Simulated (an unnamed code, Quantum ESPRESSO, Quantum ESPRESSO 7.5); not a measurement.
**Mg(0001), 4 layers against a metal electrode**

Wanted: the capacitance of Mg(0001), 4 layers by the effective screening medium.

Calculated with Quantum ESPRESSO 7.5; plane-wave DFT, PBE, GBRV ultrasoft pseudopotentials (geometry by the unnamed code with PAW datasets; geometry under PBE).

Experimental background.

“Anisotropic work function of elemental crystals” (2019, arxiv:1902.07811) quotes from earlier work for Mg (polycrystalline sample, no single face): work function, loosely compared (polycrystalline sample, no single face) 3.66 eV.

## (1) Starting point

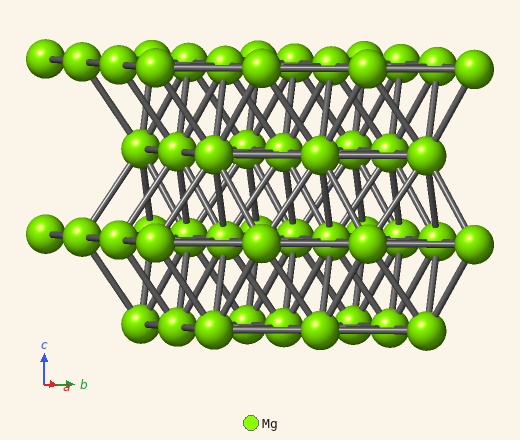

The cell as given, from the side, with the c axis up (magnesium green). 3×3×1 cells are drawn. Some periodic images of atoms are drawn too.

The cell holds 4 atoms: 4 Mg. Its edges and angles: a = 3.210 Å, b = 3.210 Å, c = 22.820 Å, α = 90.0°, β = 90.0°, γ = 60.0°. It derives from Mg. Vacuum lies along c.

## (2) Relaxation with the unnamed code

A relaxation in the unnamed code fixes the structure of this slab for the runs on it.

input.yaml

```yaml
crystal:
  lattice:
    - [3.21, 0.0, 0.0]
    - [1.605, 2.7799415461, 0.0]
    - [0.0, 0.0, 22.81956]
  atoms:
    - { symbol: Mg, position: [0.6666666667, 0.6666666667, 0.3286654081] }
    - { symbol: Mg, position: [0.0, 0.0, 0.4428884694] }
    - { symbol: Mg, position: [0.6666666667, 0.6666666667, 0.5571115306] }
    - { symbol: Mg, position: [0.0, 0.0, 0.6713345919] }
kpoints:
  mp_grid: { grid: [12, 12, 1] }
hamiltonian:
  xc: pbe
scf:
  occupations: { method: fermi_dirac, width: 0.1 }
  convergence: { dr2_threshold: 1.0e-08 }
efield:
  axis: 3
  dipole_correction: true
  ramp_position: 0.97
  ramp_width: 0.04
relax:
  f_tol: 0.01
  constraints: [{ sites: [0, 1] }]
output:
  write_potential: true
  write_density: true
  volumetric_format: npy
```

Launch:

```bash
$ dft run input.yaml --threads 8 --pin off --max-ram 16384MiB --backend cpu --events-out ev --progress --plain --runs-dir out
```

Numbers of over 12 decimals in the logs are rounded to 6 here.

The log of the run:

```text
Engine: dft, aarch64-unknown-linux-gnu
Pseudopotentials: kind: paw
Pseudopotential: Mg, paw, valence charge 10, recommended cutoff 420 eV (normal), Mg.paw
Functional definition: PBE
  parameter kappa = 0.804
  parameter beta = 0.066725
  exchange = pbe_x(kappa = kappa, mu = beta*pi^2/3)
  correlation = pbe_c(beta = beta)
Crystal: 4 atoms, lattice volume = 203.633 Å³
Basis set: ecut = 420 eV, 4085 PW (Γ), exchange–correlation on 48×48×320 points (8 copies of the dense FFT grid, shifted against one another)
Bands: 24, of which v1, the nominal top of the filled ones, is band 20 counted from 1 (19 counted from 0)
Symmetry: 6 space group operations
k-points: 19 of 144 (time reversal used)
Non-local potential: Mg, projectors of the file, l = 0: 3, l = 1: 2, l = 2: 1
PAW form: soft (Blöchl's): semilocal exchange-correlation on the pseudo side does not see the compensation charge
PAW one-centre angular grid: Mg, 110 points (default); XC on 64 Gauss nodes
Initial density: superposition of atomic densities (neutral atoms: chi_scale 0, normalization atom), corrected by the library's trained network
Initial wavefunctions: pseudopotential atomic-orbital guess
Functional: x = pbe(κ = 0.804, μ = 0.219515), c = pbe(β = 0.066725)
SCF iter   1: F=—  HF=-7694.613987 eV  |F-HF|=—  |Δ(HF+E_count)|=         —  Δρ=8.01e-4  dr2=6.54e-3  ethr=1.77e-3  p=-0.001 e·Å  D=-9.54e-4 V/Å  ΔV_dip=0.02 eV  dr2_dipole=2.04e-4  V_vac-E_F(+/−)=3.81/3.79 eV  ⟨swp⟩=7.4  Hψ=2275  notcnv=0
efield: sawtooth ramp at fractional position 0.9700 (set: `efield.ramp_position`, or a place that a band, a saddle search or an elastic batch's reference lends), width 0.0400; the density the first Hamiltonian is built on has a dipole p = -0.001 e·Å; the dipole correction subtracts the counter field D = -9.54e-4 V/Å, which shifts the + side's vacuum level by +0.02 eV against the − side's; the planar-averaged density in the ramp window peaks in size at 5.1e-5 e/Å³
preconditioner: auto → LDOS  [metal: Δε(μ)=0.163 eV  Ē_g=4.553 eV  σ=0.100 eV  W_gap=0.39  n_scr=14 (ndim 8)  ℏωp=7.4 eV  f_vac=0.480  D(μ)=2.23/eV (n_scr^D=10)  β→1.0]
SCF iter   2: F=—  HF=-7694.613886 eV  |F-HF|=—  |Δ(HF+E_count)|=   1.01e-4  Δρ=2.78e-4  dr2=3.02e-4  ethr=1.63e-5  p=-0.000 e·Å  D=-6.64e-5 V/Å  ΔV_dip=0.00 eV  dr2_dipole=1.82e-6  V_vac-E_F(+/−)=3.81/3.81 eV  ⟨swp⟩=2.0  Hψ=701  notcnv=0
SCF iter   3: F=—  HF=-7694.613932 eV  |F-HF|=—  |Δ(HF+E_count)|=   4.58e-5  Δρ=8.95e-5  dr2=3.14e-5  ethr=7.54e-7  p=-0.000 e·Å  D=-1.69e-5 V/Å  ΔV_dip=0.00 eV  dr2_dipole=1.14e-7  V_vac-E_F(+/−)=3.80/3.80 eV  ⟨swp⟩=2.6  Hψ=705  notcnv=0
SCF iter   4: F=—  HF=-7694.613951 eV  |F-HF|=—  |Δ(HF+E_count)|=   1.96e-5  Δρ=2.71e-5  dr2=4.07e-6  ethr=7.85e-8  p=-0.000 e·Å  D=-2.05e-5 V/Å  ΔV_dip=0.00 eV  dr2_dipole=8.67e-8  V_vac-E_F(+/−)=3.79/3.79 eV  ⟨swp⟩=2.9  Hψ=875  notcnv=0
SCF iter   5: F=—  HF=-7694.613933 eV  |F-HF|=—  |Δ(HF+E_count)|=   1.85e-5  Δρ=7.05e-6  dr2=4.57e-7  ethr=1.02e-8  p=-0.000 e·Å  D=-3.94e-6 V/Å  ΔV_dip=0.00 eV  dr2_dipole=7.33e-9  V_vac-E_F(+/−)=3.79/3.79 eV  ⟨swp⟩=1.7  Hψ=492  notcnv=0
SCF iter   6: F=—  HF=-7694.613933 eV  |F-HF|=—  |Δ(HF+E_count)|=   3.64e-7  Δρ=2.57e-6  dr2=4.70e-8  ethr=1.14e-9  p=0.000 e·Å  D=2.17e-6 V/Å  ΔV_dip=-0.00 eV  dr2_dipole=1.66e-10  V_vac-E_F(+/−)=3.79/3.79 eV  ⟨swp⟩=2.7  Hψ=770  notcnv=0
SCF iter   7: F=-7694.613933 eV  HF=-7694.613933 eV  |F-HF|=1.00e-9  |Δ(HF+E_count)|=   2.69e-9  Δρ=2.71e-7  dr2=5.73e-10  ethr=2.50e-11  p=0.000 e·Å  D=3.41e-6 V/Å  ΔV_dip=-0.00 eV  dr2_dipole=1.79e-12  V_vac-E_F(+/−)=3.79/3.79 eV  ⟨swp⟩=8.5  Hψ=2667  notcnv=0
SCF 1 converged in 7 iterations: F = -7694.613933 eV  dr2 = 5.73e-10
  greatest PAW one-centre occupation: 1.000 electrons in one spin orbital (limit 2), on the Mg atom at site 1 (counted from 0), in its partial waves of l = 0
relax step   1: F+E_penalty+E_count = -7694.61393327 eV  Δ(F+E_penalty+E_count) = +0.000e0 eV  max|allowed force component| = 4.415e-2 eV/Å  Δτ_max = 0.0000 Å  (7 SCF iters, accepted)
Initial density: handed on by an earlier stage of this run
Initial wavefunctions: those handed on with the density
iter 1 solved again at ethr=7.17e-6 eV; its pass at ethr=3.10e-3 eV (dr2=2.87e-3 eV) is discarded
SCF iter   1: F=—  HF=-7694.614724 eV  |F-HF|=—  |Δ(HF+E_count)|=         —  Δρ=2.33e-4  dr2=9.78e-4  ethr=7.17e-6  p=0.000 e·Å  D=3.63e-6 V/Å  ΔV_dip=-0.00 eV  dr2_dipole=5.85e-5  V_vac-E_F(+/−)=3.79/3.79 eV  ⟨swp⟩=2.3  Hψ=1580  notcnv=0
efield: sawtooth ramp at fractional position 0.9700 (set: `efield.ramp_position`, or a place that a band, a saddle search or an elastic batch's reference lends), width 0.0400; the density the first Hamiltonian is built on has a dipole p = 0.000 e·Å; the dipole correction subtracts the counter field D = 3.63e-6 V/Å, which shifts the + side's vacuum level by -0.00 eV against the − side's; the planar-averaged density in the ramp window peaks in size at 2.2e-6 e/Å³
preconditioner: auto → LDOS  [metal: Δε(μ)=0.173 eV  Ē_g=4.540 eV  σ=0.100 eV  W_gap=0.41  n_scr=14 (ndim 8)  ℏωp=7.4 eV  f_vac=0.475  D(μ)=2.24/eV (n_scr^D=10)  β→1.0]
SCF iter   2: F=—  HF=-7694.614665 eV  |F-HF|=—  |Δ(HF+E_count)|=   5.87e-5  Δρ=7.86e-5  dr2=3.69e-5  ethr=2.45e-6  p=-0.000 e·Å  D=-7.55e-5 V/Å  ΔV_dip=0.00 eV  dr2_dipole=1.60e-6  V_vac-E_F(+/−)=3.79/3.79 eV  ⟨swp⟩=2.0  Hψ=501  notcnv=0
SCF iter   3: F=—  HF=-7694.614690 eV  |F-HF|=—  |Δ(HF+E_count)|=   2.43e-5  Δρ=2.22e-5  dr2=4.07e-6  ethr=9.22e-8  p=0.000 e·Å  D=1.14e-4 V/Å  ΔV_dip=-0.00 eV  dr2_dipole=1.13e-9  V_vac-E_F(+/−)=3.79/3.79 eV  ⟨swp⟩=2.0  Hψ=778  notcnv=0
SCF iter   4: F=—  HF=-7694.614669 eV  |F-HF|=—  |Δ(HF+E_count)|=   2.05e-5  Δρ=6.12e-6  dr2=4.15e-7  ethr=1.02e-8  p=0.000 e·Å  D=1.30e-4 V/Å  ΔV_dip=-0.00 eV  dr2_dipole=1.97e-8  V_vac-E_F(+/−)=3.79/3.79 eV  ⟨swp⟩=2.0  Hψ=518  notcnv=0
SCF iter   5: F=-7694.614669 eV  HF=-7694.614669 eV  |F-HF|=2.96e-9  |Δ(HF+E_count)|=   1.60e-8  Δρ=1.54e-6  dr2=8.61e-9  ethr=2.50e-11  p=0.000 e·Å  D=1.52e-4 V/Å  ΔV_dip=-0.00 eV  dr2_dipole=1.26e-9  V_vac-E_F(+/−)=3.79/3.79 eV  ⟨swp⟩=7.9  Hψ=2953  notcnv=0
SCF 2 converged in 5 iterations: F = -7694.614669 eV  dr2 = 8.61e-9
relax step   2: F+E_penalty+E_count = -7694.61466923 eV  Δ(F+E_penalty+E_count) = -7.360e-4 eV  max|allowed force component| = 1.544e-2 eV/Å  Δτ_max = 0.0287 Å  (5 SCF iters, accepted)
SCF iter   1: F=—  HF=-7694.614792 eV  |F-HF|=—  |Δ(HF+E_count)|=         —  Δρ=1.38e-4  dr2=5.34e-4  ethr=8.09e-6  p=0.000 e·Å  D=1.52e-4 V/Å  ΔV_dip=-0.00 eV  dr2_dipole=1.53e-4  V_vac-E_F(+/−)=3.79/3.79 eV  ⟨swp⟩=3.7  Hψ=1031  notcnv=0
efield: sawtooth ramp at fractional position 0.9700 (set: `efield.ramp_position`, or a place that a band, a saddle search or an elastic batch's reference lends), width 0.0400; the density the first Hamiltonian is built on has a dipole p = 0.000 e·Å; the dipole correction subtracts the counter field D = 1.52e-4 V/Å, which shifts the + side's vacuum level by -0.00 eV against the − side's; the planar-averaged density in the ramp window peaks in size at 2.3e-6 e/Å³
preconditioner: auto → LDOS  [metal: Δε(μ)=0.181 eV  Ē_g=4.537 eV  σ=0.100 eV  W_gap=0.42  n_scr=14 (ndim 8)  ℏωp=7.4 eV  f_vac=0.474  D(μ)=2.23/eV (n_scr^D=10)  β→1.0]
SCF iter   2: F=—  HF=-7694.614789 eV  |F-HF|=—  |Δ(HF+E_count)|=   2.98e-6  Δρ=5.44e-5  dr2=1.45e-4  ethr=1.34e-6  p=0.000 e·Å  D=3.74e-4 V/Å  ΔV_dip=-0.01 eV  dr2_dipole=7.80e-5  V_vac-E_F(+/−)=3.79/3.79 eV  ⟨swp⟩=1.2  Hψ=613  notcnv=0
SCF iter   3: F=—  HF=-7694.614788 eV  |F-HF|=—  |Δ(HF+E_count)|=   1.31e-6  Δρ=1.82e-5  dr2=1.27e-5  ethr=3.63e-7  p=0.000 e·Å  D=2.94e-4 V/Å  ΔV_dip=-0.01 eV  dr2_dipole=7.60e-6  V_vac-E_F(+/−)=3.79/3.79 eV  ⟨swp⟩=1.1  Hψ=461  notcnv=0
SCF iter   4: F=—  HF=-7694.614797 eV  |F-HF|=—  |Δ(HF+E_count)|=   8.84e-6  Δρ=3.96e-6  dr2=4.70e-7  ethr=3.18e-8  p=0.000 e·Å  D=2.23e-4 V/Å  ΔV_dip=-0.01 eV  dr2_dipole=3.64e-7  V_vac-E_F(+/−)=3.79/3.79 eV  ⟨swp⟩=1.9  Hψ=514  notcnv=0
SCF iter   5: F=—  HF=-7694.614778 eV  |F-HF|=—  |Δ(HF+E_count)|=   1.86e-5  Δρ=9.79e-7  dr2=9.37e-8  ethr=1.17e-9  p=0.000 e·Å  D=2.42e-4 V/Å  ΔV_dip=-0.01 eV  dr2_dipole=6.87e-8  V_vac-E_F(+/−)=3.79/3.79 eV  ⟨swp⟩=1.9  Hψ=495  notcnv=0
SCF iter   6: F=-7694.614778 eV  HF=-7694.614778 eV  |F-HF|=2.55e-9  |Δ(HF+E_count)|=   2.59e-9  Δρ=2.74e-7  dr2=1.79e-9  ethr=2.50e-11  p=0.000 e·Å  D=2.52e-4 V/Å  ΔV_dip=-0.01 eV  dr2_dipole=1.31e-9  V_vac-E_F(+/−)=3.79/3.79 eV  ⟨swp⟩=6.9  Hψ=2643  notcnv=0
SCF 3 converged in 6 iterations: F = -7694.614778 eV  dr2 = 1.79e-9
relax step   3: F+E_penalty+E_count = -7694.61477797 eV  Δ(F+E_penalty+E_count) = -1.087e-4 eV  max|allowed force component| = 7.076e-4 eV/Å  Δτ_max = 0.0164 Å  (6 SCF iters, accepted)
NSCF: frozen V_eff on 19 k-points
the band table was solved once a step of the walk had ended and its energy, with any forces and stress, was formed, with the checks that follow a solve (2370 applications of the Hamiltonian). They found nothing against the state; the energy, forces and stress were not computed again (output.eigenvalues in the input reference)
WARN: The output density's exchange-correlation potential varies sharply where the density is thin. Do not read a vacuum level from v_tot or v_xc, or from such a field of the output density. On a cell that repeats whose density bears no net charge and no dipole along the vacuum's axis use v_es (v_loc + v_h of the components); under efield.dipole_correction with no amplitude use v_es + v_field, which holds any externa [...]
SCF converged after 6 iterations
Free energy (F): -7694.614778 eV
Harris-Foulkes:  -7694.614778 eV  (|F-HF|=2.55e-9)
Internal energy: -7694.543694 eV  (E = F + TS)
E sigma→0 (E₀):  -7694.579236 eV
Entropy (-TS):   -0.071084 eV (-17.771 meV/atom)
Fermi energy:    0.533144 eV
Dipole field:    D = 0.000300 V/Å  (p = 0.000337 e·Å, saw-weighted, corrected)
Work function:   Φ+ = 3.7849 eV   Φ− = 3.7917 eV
Levels:          The Fermi level and band energies are counted from a zero that moves with the ramp; work functions are not
--- Per-component energies (eV) ---
  E_band       = -1635.016635
  E_kinetic    = 297.460317
  E_local      = -25305.773158  (includes V_loc(G=0)·N_el)
  E_nonlocal   = 383.077806
  E_hartree    = 11624.573820
  E_xc         = -112.068557
  E_vxc        = -144.492326  (∫ρ·V_xc dr)
  E_paw        = -1170.712359  (= ΣΔE_a)
  E_vpaw       = -114.431925  (= ΣTr[D̂ρ^β])
  E_aug_tail   = -0.000015  (compensation charges beyond the density's cutoff)
  E_efield     = 0.000000  (sawtooth field / dipole correction)
  E_vefield    = -0.002898  (∫n·V_field dr)
  E_ewald      = 6588.898451
  E_smearing   = -0.071084  (= −TS)
  E_closure    = 0.000000  (closes the sum)
  Σ components = -7694.614778   (vs F -7694.614778, Δ=0.00e0)
--- Forces (eV/Å), atoms counted from 1 ---
  atom   1  Mg     0.00000000    -0.00000000    -0.04318350
  atom   2  Mg     0.00000000     0.00000000     0.04332941
  atom   3  Mg     0.00000000    -0.00000000    -0.00070765
  atom   4  Mg    -0.00000000     0.00000000     0.00055829
  max |Σ_I F_I| component: 3.44e-6 eV/Å
--- Band table (eV; the first three rows and the last of 19) ---
  k-point 0: bands = [... 16 lower, -6.0018, -5.2268, -3.9547, -2.2118, -0.4522, 1.7243, 3.3086, 4.3230]
  k-point 1: bands = [... 16 lower, -5.8661, -5.0920, -3.8210, -2.0789, -0.3260, 1.8517, 3.4385, 4.4538]
  k-point 2: bands = [... 16 lower, -5.4604, -4.6889, -3.4215, -1.6819, 0.0527, 2.2294, 3.8237, 4.8422]
  k-point 18: bands = [... 16 lower, 0.2457, 0.2515, 0.2619, 0.9161, 0.9327, 0.9392, 2.0907, 2.6931]
--- Relaxed structure (3 steps of the walk, 3 accepted, 0 SCFs on fresh bases) ---
  F+E_penalty+E_count = -7694.61477797 eV   max|allowed force component| = 7.076e-4 eV/Å
  atoms:
    - { symbol: Mg, position: [0.666667, 0.666667, 0.3286654081] }
    - { symbol: Mg, position: [0.0, 0.0, 0.4428884694] }
    - { symbol: Mg, position: [0.666667, 0.666667, 0.557493] }
    - { symbol: Mg, position: [1.7994911476282993e-18, 0, 0.673309] }
```

It took 2.5 s on 8 threads of Arm Neoverse V1, shared host; peak memory 0.57 GiB.

The steps of the relaxation:

```
step  energy less that of the first step (eV)  largest force component (eV/Å)
   1                                   0.0000                          0.0442
   2                                  -0.0007                          0.0154
   3                                  -0.0008                          0.0007
```

Forces are held to the 6 operations that the run works with; a distortion that breaks them can't arise in this run.

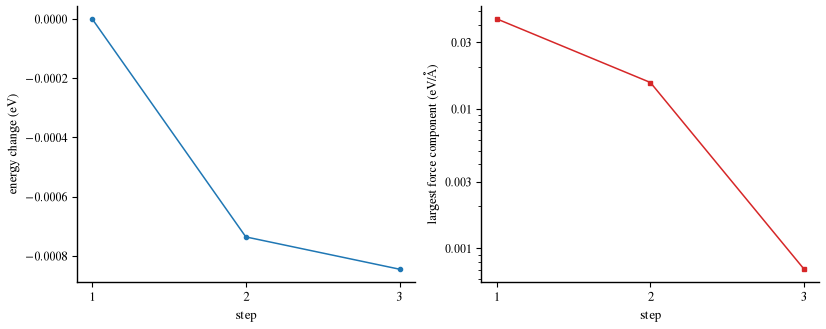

Energy and largest force along the relaxation.

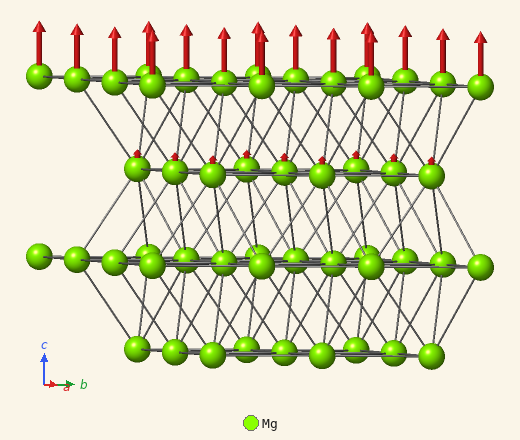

Displacements in the relaxation, exaggerated; the longest in the cell stands for 0.05 Å. 3×3×1 cells are drawn. Some periodic images of atoms are drawn too.

The atoms that moved most (Å):

| atom | dx | dy | dz | length |
| --- | --- | --- | --- | --- |
| Mg4 | 0.000 | 0.000 | 0.045 | 0.045 |
| Mg3 | 0.000 | 0.000 | 0.009 | 0.009 |

 Held were the atoms numbered 1 and 2; the forces quoted are those on the free ones.

Read from the output:

* free energy: -7694.6148 eV
* energy at zero smearing: -7694.5792 eV
* smearing term TS: 0.07108 eV
* Fermi energy: 0.5331 eV
* symmetry operations: 6
* work function of the upper face: 3.785 eV
* work function of the lower face: 3.792 eV
* dipole along the normal: 3.37e-4 e·Å

(Part 1 of 5 ends here.)

[Logs are printed without paths, hosts, clocks, repeated set-up lines and the standing remarks that a program may print on its own settings, such as how far it seeks lower states.]

[Hosts, paths, dates, database ids (printed as entryN), source tags and the programs' standing remarks are cut or masked in the printed files.]

[Maps of the electrostatic potential energy from the unnamed code leave out the sawtooth potential of an applied field or a dipole correction, so their vacuum need not be flat; planar profiles and work functions include it.]
